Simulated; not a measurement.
# Field-gradient calculation of Ge

System: Ge (P6₃/mmc, 4 atoms in the cell).
Method: DFT, PBE, all-electron PAW with datasets made for the crystal, scalar-relativistic, no spin polarisation.

The structure derives from a Materials Project entry. It belongs to a series of runs on one base structure; here: equal xx and yy strain of -1 %, crystal datasets. Figures and captions count atoms from 1; the log counts them from 0 in places.

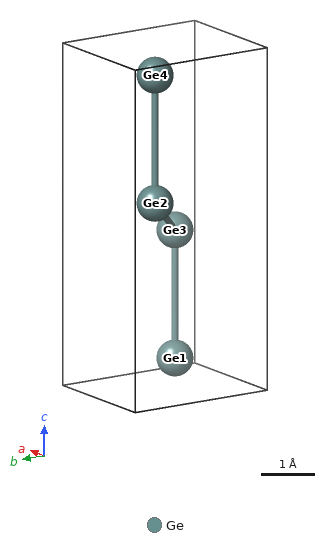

Figure 1. The input geometry (ball-and-stick view of the cell of the calculation, seen at an oblique angle; atoms are numbered from 1 in the order of the input). Near neighbours in the crystal (not all of them lie inside the picture): Ge has 4 Ge at 2.43 to 2.47 Å.

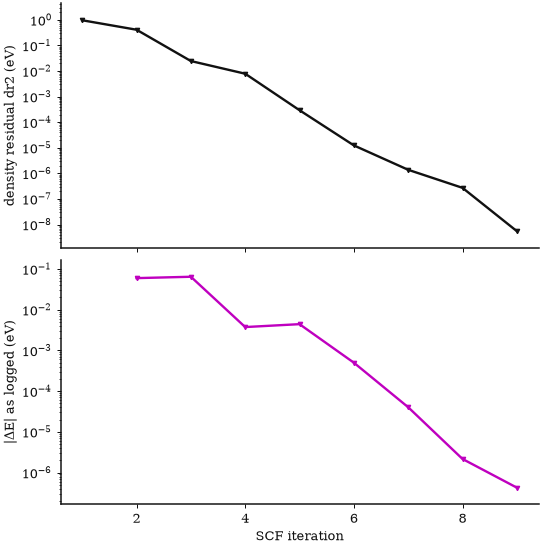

Figure 2. Convergence of the self-consistent field: density residual dr2 and size of the energy change against the SCF iteration. The residual falls at every step.

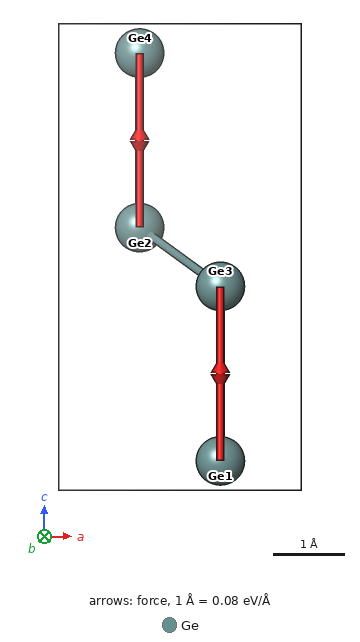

Figure 3. Forces on the atoms as red arrows (ball-and-stick view of the cell of the calculation, along the b axis; atoms are numbered from 1 in the order of the input). The largest act on all 4 Ge atoms (0.12 eV/Å). The geometry is not a stationary point of this energy.

These pictures come from the run below.

**The input**
```yaml
crystal:
  lattice:
    - [3.9576099847, 0.0, 0.0]
    - [-1.9788049924, 3.427390785, 0.0]
    - [0.0, 0.0, 6.59937795]
  atoms:
    - { symbol: Ge, position: [0.6666666667, 0.3333333333, 0.06290125] }
    - { symbol: Ge, position: [0.3333333333, 0.6666666667, 0.56290125] }
    - { symbol: Ge, position: [0.6666666667, 0.3333333333, 0.43709875] }
    - { symbol: Ge, position: [0.3333333333, 0.6666666667, 0.93709875] }
kpoints:
  mp_grid: { grid: [11, 11, 6] }
scf:
  occupations: { method: fermi_dirac, width: 0.05 }
hamiltonian:
  xc: pbe
  pseudopotentials: { kind: all_electron, datasets: crystal }
output:
  forces: true
  stress: true
  eigenvalues: true
  efg: { contact_densities: true }
```

Launched with:
```bash
dft run input.yaml --threads 1 --pin off --max-ram 4096MiB --backend cpu --events-out ev --progress --plain --runs-dir out
```

**Log**
```
hamiltonian.pseudopotentials.datasets: crystal makes datasets for this crystal and solves the spheres of its atoms anew in each pass: cutoff 160.0 eV, the density's 960.0 eV; recipe 8679c0cd4de1.33, for an error of 0.50 meV an atom under PBE, 2.0 meV for the cell; an energy difference from a run of another recipe may be off by several times the error for the cell, under r2SCAN by more, where some 0.1 meV an atom stays at smaller errors; Ge in spheres of 1.212 Å, 4 of its electrons in bands, 10 on its site; only band paths and densities of states list, in semicore columns, the levels of the semicore shells that are solved separately: 3d of Ge
band count auto-derived: 14 (N_el = 16.0; filled up to band 8; 12 by the electrons, moments and atoms)
Engine: dft, x86_64-unknown-linux-gnu
Pseudopotentials: kind: all_electron
Pseudopotential: Ge, paw, valence charge 14, recommended cutoff 160 eV (normal), crystal/all_electron/pbe/scalar/gaussian/Ge, Koelling and Harmon's equation, gaussian nucleus
Functional definition: PBE
  parameter kappa = 0.804
  parameter beta = 0.06672455060314922
  exchange = pbe_x(kappa = kappa, mu = beta*pi^2/3)
  correlation = pbe_c(beta = beta)
Crystal: 4 atoms, lattice volume = 89.516 Å³
Basis set: ecut = 160 eV, 391 PW (Γ), exchange–correlation on 40×40×72 points (8 copies of the dense FFT grid, shifted against one another)
Bands: 14, of which v1, the nominal top of the filled ones, is band 8 counted from 1 (7 counted from 0)
Symmetry: 24 space group operations
Space group: P63/mmc (ITA 194), of the structure as read, at distance tolerance 4.5e-5 Å
k-points: 64 of 726
Non-local potential: Ge, projectors of the file, l = 0: 1, l = 1: 1
PAW form: soft (Blöchl's): semilocal exchange-correlation on the pseudo side does not see the compensation charge
PAW one-centre angular grid: Ge, 110 points (default); XC on its mesh's 1869 points in the sphere
Initial density: superposition of atomic densities (neutral atoms: chi_scale 0, normalization atom)
Initial wavefunctions: pseudopotential atomic-orbital guess
Functional: x = pbe(κ = 0.804, μ = 0.2195149727645171), c = pbe(β = 0.06672455060314922)
iter 1 solved again at ethr=7.14e-3 eV; its pass at ethr=1.00e-1 eV (dr2=1.14e0 eV) is discarded
SCF iter   1: F=—  HF=-228465.199090 eV  |F-HF|=—  |Δ(HF+E_count)|=         —  Δρ=3.38e-2  dr2=9.66e-1  ethr=7.14e-3  ⟨swp⟩=3.1  Hψ=6243  notcnv=0
preconditioner: auto → Kerker (q_TF=auto, 2.048 Å⁻¹)  [metal: Δε(μ)=0.017 eV  Ē_g=9.135 eV  σ=0.050 eV  W_gap=0.08  n_scr=10 (ndim 8)  ℏωp=15.7 eV  f_vac=0.000  D(μ)=0.09/eV (n_scr^D=0)]
SCF iter   2: F=—  HF=-228465.139400 eV  |F-HF|=—  |Δ(HF+E_count)|=   5.97e-2  Δρ=2.09e-2  dr2=4.12e-1  ethr=6.04e-3  ⟨swp⟩=2.0  Hψ=1793  notcnv=0  defer=1
iter 3 solved again at ethr=1.53e-4 eV; its pass at ethr=2.58e-3 eV (dr2=2.45e-2 eV) is discarded
SCF iter   3: F=—  HF=-228465.074890 eV  |F-HF|=—  |Δ(HF+E_count)|=   6.45e-2  Δρ=3.95e-3  dr2=2.46e-2  ethr=1.53e-4  ⟨swp⟩=2.5  Hψ=4011  notcnv=0  defer=23
SCF iter   4: F=—  HF=-228465.078644 eV  |F-HF|=—  |Δ(HF+E_count)|=   3.75e-3  Δρ=2.09e-3  dr2=7.86e-3  ethr=1.53e-4  ⟨swp⟩=2.1  Hψ=1512  notcnv=0  defer=8
SCF iter   5: F=—  HF=-228465.083062 eV  |F-HF|=—  |Δ(HF+E_count)|=   4.42e-3  Δρ=4.62e-4  dr2=2.94e-4  ethr=4.91e-5  ⟨swp⟩=2.8  Hψ=2475  notcnv=0  defer=2
SCF iter   6: F=—  HF=-228465.083562 eV  |F-HF|=—  |Δ(HF+E_count)|=   5.00e-4  Δρ=1.08e-4  dr2=1.24e-5  ethr=1.84e-6  ⟨swp⟩=3.1  Hψ=1894  notcnv=0  defer=1
SCF iter   7: F=—  HF=-228465.083603 eV  |F-HF|=—  |Δ(HF+E_count)|=   4.03e-5  Δρ=3.57e-5  dr2=1.38e-6  ethr=7.76e-8  ⟨swp⟩=3.1  Hψ=1901  notcnv=0  defer=1
SCF iter   8: F=—  HF=-228465.083605 eV  |F-HF|=—  |Δ(HF+E_count)|=   2.16e-6  Δρ=1.37e-5  dr2=2.72e-7  ethr=8.62e-9  ⟨swp⟩=3.0  Hψ=1625  notcnv=0  defer=1
SCF iter   9: F=-228465.083605 eV  HF=-228465.083605 eV  |F-HF|=6.40e-10  |Δ(HF+E_count)|=   4.27e-7  Δρ=2.06e-6  dr2=5.52e-9  ethr=1.70e-9  ⟨swp⟩=3.1  Hψ=1792  notcnv=0  defer=1
SCF 1 converged in 9 iterations: F = -228465.083598 eV  dr2 = 5.52e-9
  Residual-converged pass: ⟨swp⟩=3.4  Hψ=1808  notcnv=0  max |occ|·‖R‖ = 6.6e-6 eV (tolerance 6.7e-6 eV)  dr2=5.48e-9  dr2_onsite=5.87e-9  max |Δocc| = 2.2e-8
  greatest PAW one-centre occupation: 0.519 electrons in one spin orbital (limit 2), on the Ge atom at site 3 (counted from 0), in its partial waves of l = 0
SCF converged after 9 iterations
Free energy (F): -228465.083598 eV
Harris-Foulkes:  -228465.083598 eV  (|F-HF|=6.40e-10)
Internal energy: -228465.082656 eV  (E = F + TS)
E sigma→0 (E₀):  -228465.083127 eV
Entropy (-TS):   -0.000942 eV (-0.236 meV/atom)
Past the cutoff: the bands carry plane waves up to 1.75 times it, of which those up to 1.5 times it add -0.000135 eV an atom, each by itself; the spheres take 0.000131 eV an atom off the energy for waves past 1.75 times it
By the cutoff:   a pressure is off by up to 0.005 GPa (1.2 times the spheres' own share and the shells' term, over an atom's volume, and 0.004 GPa: a bound that held against runs at twice the plane waves)
Past the cutoffs: a stress includes 0.0010 GPa for waves and charges beyond them, in addition to the slope of what the spheres take
In the spheres:  the bands' charges fall short by 1.2e-6 e at most (sound up to 1e-3), those of shells solved beside the bands by 3.7e-7 e (sound up to 5e-4)
Fermi energy:    10.308474 eV
--- Per-component energies (eV) ---
  E_band       = 71.590595
  E_kinetic    = 170.155527
  E_local      = -6135.539779  (includes V_loc(G=0)·N_el)
  E_nonlocal   = 32.166591
  E_hartree    = 2909.227483
  E_xc         = -230.063735
  E_vxc        = -254.323801  (∫ρ·V_xc dr)
  E_paw        = -237334.212260  (= ΣΔE_a)
  E_vpaw       = -17070.404226  (= ΣTr[D̂ρ^β])
  E_ewald      = -5387.893751
  E_smearing   = -0.000942  (= −TS)
  E_closure    = 17511.077268  (closes the sum)
  Σ components = -228465.083598   (vs F -228465.083598, Δ=0.00e0)
  The terms above E_closure are by the made datasets' own strengths, without shells solved beside the bands.
--- Forces (eV/Å), atoms counted from 1 ---
  atom   1  Ge    -0.00000000    -0.00000000     0.11891166
  atom   2  Ge    -0.00000000     0.00000000     0.11891166
  atom   3  Ge     0.00000000    -0.00000000    -0.11891166
  atom   4  Ge     0.00000000     0.00000000    -0.11891166
  max |Σ_I F_I| component: 4.63e-17 eV/Å
--- Stress (GPa, compression-positive) ---
        5.083609      -0.000000       0.000000
       -0.000000       5.083609       0.000000
        0.000000       0.000000       3.124801
  P = ⅓ Tr σ = 4.4307 GPa (44.307 kbar)
  It holds what live shells' own plane waves past their cutoff add
--- PAW observables at the nuclei: V_zz in 10²¹ V/m², potentials from the cell's mean, atoms counted from 1 ---
  atom   1  Ge V_zz =    +1.506886   η = 0.0000   by run symmetry: allowed
            electrostatic potential = -4321.650713 V   contact ρ = 210322.873799 e/Å³
  atom   2  Ge V_zz =    +1.506886   η = 0.0000   by run symmetry: allowed
            electrostatic potential = -4321.650713 V   contact ρ = 210322.873799 e/Å³
  atom   3  Ge V_zz =    +1.506886   η = 0.0000   by run symmetry: allowed
            electrostatic potential = -4321.650713 V   contact ρ = 210322.873799 e/Å³
  atom   4  Ge V_zz =    +1.506886   η = 0.0000   by run symmetry: allowed
            electrostatic potential = -4321.650713 V   contact ρ = 210322.873799 e/Å³
--- Band table (eV; the first three rows and the last of 64) ---
  k-point 0: bands = ["-2.7180", "-0.6983", "2.5388", "8.7507", "8.7507", "10.0348", "10.2829", "10.3323", "10.3323", "10.3568", "12.5327", "12.5327"]
  k-point 1: bands = ["-2.6347", "-0.9566", "2.9686", "8.5227", "8.8240", "8.8240", "10.1590", "10.1590", "10.3704", "11.5336", "12.7075", "12.7075"]
  k-point 2: bands = ["-2.3880", "-1.4793", "4.0014", "6.8817", "9.0377", "9.0377", "9.7769", "9.7769", "10.6288", "11.5137", "13.1171", "13.1171"]
  k-point 63: bands = ["0.4102", "0.4102", "2.0285", "2.0285", "5.9113", "5.9113", "8.0883", "8.0883", "11.4476", "11.4476", "14.3613", "14.3613"]
```

**Summary**

| quantity | value |
| --- | --- |
| outcome | converged |
| space group (tolerance 0.01 Å) | P6₃/mmc (194) |
| electrons in bands (core shells apart) | 16 |
| free energy | −228465.0836 eV |
| Fermi energy | 10.308 eV |
| pressure | 4.43 GPa |
| field gradient V_zz (10²¹ V/m²) | Ge 1.51, Ge 1.51, Ge 1.51, Ge 1.51 |
| largest force (length of the vector) | 0.119 eV/Å |
| hardware | 1 thread of Intel Xeon (Granite Rapids), 64 GiB of memory available, shared host |
| wall time | 7.2 s |
| peak memory | 0.56 GiB |
